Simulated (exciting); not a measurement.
# CdTe (F-43m) in exciting: notebook, part 3 of 3

exciting sodium. Earlier steps stand in the parts before.

## 4. Optical spectrum, LDA+D2

The input, run_exciting.py:

```python
import subprocess
import xml.etree.ElementTree as ET
from ase.io import read
from ase.units import Bohr

atoms = read("CdTe.cif")
import spglib
from ase import Atoms
cell, positions, numbers = spglib.find_primitive((atoms.cell[:], atoms.get_scaled_positions(), atoms.numbers), symprec=1e-5)
atoms = Atoms(numbers, cell=cell, scaled_positions=positions, pbc=True)
rmt = {'Te': 2.3, 'Cd': 2.3}  # bohr
tasks = """
<groundstate do="fromscratch" ngridk="5 5 5" rgkmax="8" gmaxvr="14" lmaxapw="10" lmaxmat="10" lmaxvr="8" xctype="LDA_PW" stype="Methfessel-Paxton 1" swidth="0.00183747" nempty="28" ValenceRelativity="iora*" epsengy="1e-05" epspot="1e-05" maxscl="60" outputlevel="high" vkloff="0.5 0.5 0.5"/>
<properties>
  <DFTD2/>
  <momentummatrix/>
  <dielmat intraband="false" wmax="1" wgrid="200" swidth="0.02" tevout="true">
    <epscomp>1 1</epscomp>
    <epscomp>2 2</epscomp>
    <epscomp>3 3</epscomp>
  </dielmat>
</properties>
"""

root = ET.Element("input")
ET.SubElement(root, "title").text = "CdTe"
structure = ET.SubElement(root, "structure", speciespath="./", tshift="false")
crystal = ET.SubElement(structure, "crystal", scale="1.0")
for vector in atoms.cell / Bohr:
    ET.SubElement(crystal, "basevect").text = " ".join(f"{x:.12f}" for x in vector)
symbols = atoms.get_chemical_symbols()
for element in dict.fromkeys(symbols):
    species = ET.SubElement(structure, "species", speciesfile=element + ".xml", rmt=str(rmt[element]))
    for symbol, position in zip(symbols, atoms.get_scaled_positions(wrap=False)):
        if symbol == element:
            ET.SubElement(species, "atom", coord=" ".join(f"{x:.12f}" for x in position))
root.extend(ET.fromstring("<tasks>" + tasks + "</tasks>"))
ET.indent(root)
ET.ElementTree(root).write("input.xml")
subprocess.run(["exciting_smp"], check=True)
```

The input, CdTe.cif:

```cif
data_CdTe
_cell_length_a 6.41000000
_cell_length_b 6.41000000
_cell_length_c 6.41000000
_cell_angle_alpha 90.00000000
_cell_angle_beta 90.00000000
_cell_angle_gamma 90.00000000
_space_group_name_H-M_alt 'F-43m'
_space_group_name_Hall 'F -4 2 3'
_space_group_IT_number 216
loop_
_space_group_symop_operation_xyz
'x,y,z'
'y,-x,-z'
'-x,-y,z'
'-y,x,-z'
'x,-y,-z'
'y,x,z'
'-x,y,-z'
'-y,-x,z'
'z,x,y'
'-z,y,-x'
'z,-x,-y'
'-z,-y,x'
'-z,x,-y'
'z,y,x'
'-z,-x,y'
'z,-y,-x'
'y,z,x'
'-x,-z,y'
'-y,z,-x'
'x,-z,-y'
'-y,-z,x'
'x,z,y'
'y,-z,-x'
'-x,z,-y'
'x,y+1/2,z+1/2'
'y,-x+1/2,-z+1/2'
'-x,-y+1/2,z+1/2'
'-y,x+1/2,-z+1/2'
'x,-y+1/2,-z+1/2'
'y,x+1/2,z+1/2'
'-x,y+1/2,-z+1/2'
'-y,-x+1/2,z+1/2'
'z,x+1/2,y+1/2'
'-z,y+1/2,-x+1/2'
'z,-x+1/2,-y+1/2'
'-z,-y+1/2,x+1/2'
'-z,x+1/2,-y+1/2'
'z,y+1/2,x+1/2'
'-z,-x+1/2,y+1/2'
'z,-y+1/2,-x+1/2'
'y,z+1/2,x+1/2'
'-x,-z+1/2,y+1/2'
'-y,z+1/2,-x+1/2'
'x,-z+1/2,-y+1/2'
'-y,-z+1/2,x+1/2'
'x,z+1/2,y+1/2'
'y,-z+1/2,-x+1/2'
'-x,z+1/2,-y+1/2'
'x+1/2,y,z+1/2'
'y+1/2,-x,-z+1/2'
'-x+1/2,-y,z+1/2'
'-y+1/2,x,-z+1/2'
'x+1/2,-y,-z+1/2'
'y+1/2,x,z+1/2'
'-x+1/2,y,-z+1/2'
'-y+1/2,-x,z+1/2'
'z+1/2,x,y+1/2'
'-z+1/2,y,-x+1/2'
'z+1/2,-x,-y+1/2'
'-z+1/2,-y,x+1/2'
'-z+1/2,x,-y+1/2'
'z+1/2,y,x+1/2'
'-z+1/2,-x,y+1/2'
'z+1/2,-y,-x+1/2'
'y+1/2,z,x+1/2'
'-x+1/2,-z,y+1/2'
'-y+1/2,z,-x+1/2'
'x+1/2,-z,-y+1/2'
'-y+1/2,-z,x+1/2'
'x+1/2,z,y+1/2'
'y+1/2,-z,-x+1/2'
'-x+1/2,z,-y+1/2'
'x+1/2,y+1/2,z'
'y+1/2,-x+1/2,-z'
'-x+1/2,-y+1/2,z'
'-y+1/2,x+1/2,-z'
'x+1/2,-y+1/2,-z'
'y+1/2,x+1/2,z'
'-x+1/2,y+1/2,-z'
'-y+1/2,-x+1/2,z'
'z+1/2,x+1/2,y'
'-z+1/2,y+1/2,-x'
'z+1/2,-x+1/2,-y'
'-z+1/2,-y+1/2,x'
'-z+1/2,x+1/2,-y'
'z+1/2,y+1/2,x'
'-z+1/2,-x+1/2,y'
'z+1/2,-y+1/2,-x'
'y+1/2,z+1/2,x'
'-x+1/2,-z+1/2,y'
'-y+1/2,z+1/2,-x'
'x+1/2,-z+1/2,-y'
'-y+1/2,-z+1/2,x'
'x+1/2,z+1/2,y'
'y+1/2,-z+1/2,-x'
'-x+1/2,z+1/2,-y'
loop_
_atom_site_label
_atom_site_type_symbol
_atom_site_symmetry_multiplicity
_atom_site_Wyckoff_symbol
_atom_site_fract_x
_atom_site_fract_y
_atom_site_fract_z
_atom_site_occupancy
Te1 Te 4 c 0.2500000000 0.2500000000 0.2500000000 1
Cd1 Cd 4 a 0.0000000000 0.0000000000 0.0000000000 1
```

Potentials or basis: all-electron LAPW+lo, shipped species files, valence relativity iora*.

Started as:

```console
OMP_NUM_THREADS=1 python run_exciting.py
```

Log:

```text
================================================================================
EXCITING SODIUM started
[... 10 lines left out ...]

 Lattice vectors (cartesian) :
      0.0000000000      6.0565722333      6.0565722333
      6.0565722333      0.0000000000      6.0565722333
      6.0565722333      6.0565722333      0.0000000000

 Reciprocal lattice vectors (cartesian) :
     -0.5187080303      0.5187080303      0.5187080303
      0.5187080303     -0.5187080303      0.5187080303
      0.5187080303      0.5187080303     -0.5187080303

 Unit cell volume                           :     444.3351795368
 Brillouin zone volume                      :       0.5582502239

 Species :    1 (Te)
     parameters loaded from                 :    Te.xml
     name                                   :    tellurium
     nuclear charge                         :     -52.00000000
     electronic charge                      :      52.00000000
     atomic mass                            :  232600.57070000
[... 84 lines left out ...]
 Total energy                               :    -12377.04453850
 _______________________________________________________________
 Fermi energy                               :         0.15592823
 Kinetic energy                             :     13043.45362797
 Coulomb energy                             :    -25100.44040183
 Exchange energy                            :      -310.48339017
 Correlation energy                         :        -9.57437447
 Sum of eigenvalues                         :     -7485.17416140
 Effective potential energy                 :    -20528.62778937
 Coulomb potential energy                   :    -20104.18550350
 xc potential energy                        :      -424.44228587
 Hartree energy                             :      4024.17371179
 Electron-nuclear energy                    :    -28152.53292708
[... 591 lines left out ...]
 RMS change in effective potential (target) :  0.151451E-09  ( 0.100000E-04)
 Absolute change in total energy   (target) :  0.193078E-06  ( 0.100000E-04)
 Charge distance                   (target) :  0.904280E-10  ( 0.100000E-04)

++++++++++++++++++++++++++++++++++++++++++++++++++++++++++++++++++++++++++++++++
| Convergency criteria checked for the last 2 iterations                       +
| Convergence targets achieved. Performing final SCF iteration                 +
++++++++++++++++++++++++++++++++++++++++++++++++++++++++++++++++++++++++++++++++
 Total energy                               :    -12382.32005150
 _______________________________________________________________
 Fermi energy                               :         0.14984918
 Kinetic energy                             :     13040.21760097
 Coulomb energy                             :    -25102.36912611
 Exchange energy                            :      -310.59176080
 Correlation energy                         :        -9.57676556
 Sum of eigenvalues                         :     -7487.77325285
 Effective potential energy                 :    -20527.99085382
 Coulomb potential energy                   :    -20103.40159323
 xc potential energy                        :      -424.58926059
 Hartree energy                             :      4026.88634634
 Electron-nuclear energy                    :    -28157.17428591
 Nuclear-nuclear energy                     :      -972.08118655
 Madelung energy                            :    -15050.66832950
 Core-electron kinetic energy               :         0.00000000
[... 14 lines left out ...]
 Estimated fundamental gap                  :         0.05400847
        valence-band maximum at   35      0.9000  0.9000  0.9000
     conduction-band minimum at    1      0.1000  0.1000  0.1000

++++++++++++++++++++++++++++++++++++++++++++++++++++++++++++++++++++++++++++++++
[... 9 lines left out ...]
| EXCITING SODIUM stopped                                                      =
================================================================================
```

input.xml:

```text
<input>
  <title>CdTe</title>
  <structure speciespath="./" tshift="false">
    <crystal scale="1.0">
      <basevect>0.000000000000 6.056572233307 6.056572233307</basevect>
      <basevect>6.056572233307 0.000000000000 6.056572233307</basevect>
      <basevect>6.056572233307 6.056572233307 0.000000000000</basevect>
    </crystal>
    <species speciesfile="Te.xml" rmt="2.3">
      <atom coord="0.250000000000 0.250000000000 0.250000000000" />
    </species>
    <species speciesfile="Cd.xml" rmt="2.3">
      <atom coord="0.000000000000 0.000000000000 -0.000000000000" />
    </species>
  </structure>
  <groundstate do="fromscratch" ngridk="5 5 5" rgkmax="8" gmaxvr="14" lmaxapw="10" lmaxmat="10" lmaxvr="8" xctype="LDA_PW" stype="Methfessel-Paxton 1" swidth="0.00183747" nempty="28" ValenceRelativity="iora*" epsengy="1e-05" epspot="1e-05" maxscl="60" outputlevel="high" vkloff="0.5 0.5 0.5" />
  <properties>
    <DFTD2 />
    <momentummatrix />
    <dielmat intraband="false" wmax="1" wgrid="200" swidth="0.02" tevout="true">
      <epscomp>1 1</epscomp>
      <epscomp>2 2</epscomp>
      <epscomp>3 3</epscomp>
    </dielmat>
  </properties>
</input>
```

Results:

```
All electrons inside the program's atomic spheres : Te 49.08; Cd 46.00 (radii Te 2.3, Cd 2.3 bohr)
Dispersion energy per atom                        : -0.278 eV
```

Levels at points of the mesh, in eV from the Fermi level:
```csv
k point,band 15,band 16,band 17,band 18,band 19,band 20
"(0.50, 0.50, 0.50)",-5.32,-1.47,-1.47,1.04,4.50,4.50
```

Dielectric function (mean over the directions given):
```tsv
energy (eV)	real part	imaginary part
0.27	9.50	0.30
1.22	10.02	2.32
2.31	9.78	5.00
3.27	7.16	6.93
4.35	4.19	9.80
5.31	-0.12	7.68
6.39	-1.81	5.51
7.48	-1.85	3.18
8.44	-1.30	2.02
9.52	-0.76	1.42
10.48	-0.40	1.12
11.56	-0.20	0.91
12.52	0.06	0.78
13.61	0.14	0.74
14.69	0.21	0.55
15.65	0.35	0.50
16.73	0.42	0.44
17.69	0.51	0.41
18.78	0.57	0.41
19.86	0.57	0.40
```

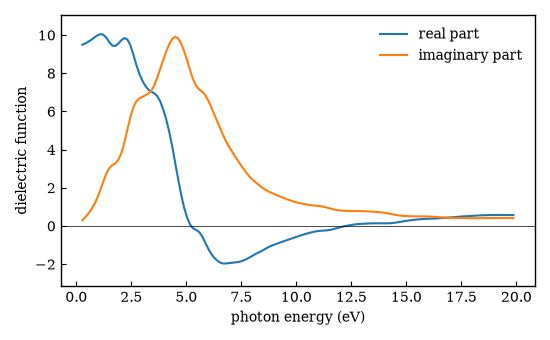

The dielectric function.

Caveat: the dispersion energy is computed afterwards and isn't part of the total energy; spectra need much finer meshes, so this one isn't converged; independent-particle spectra lack excitons.
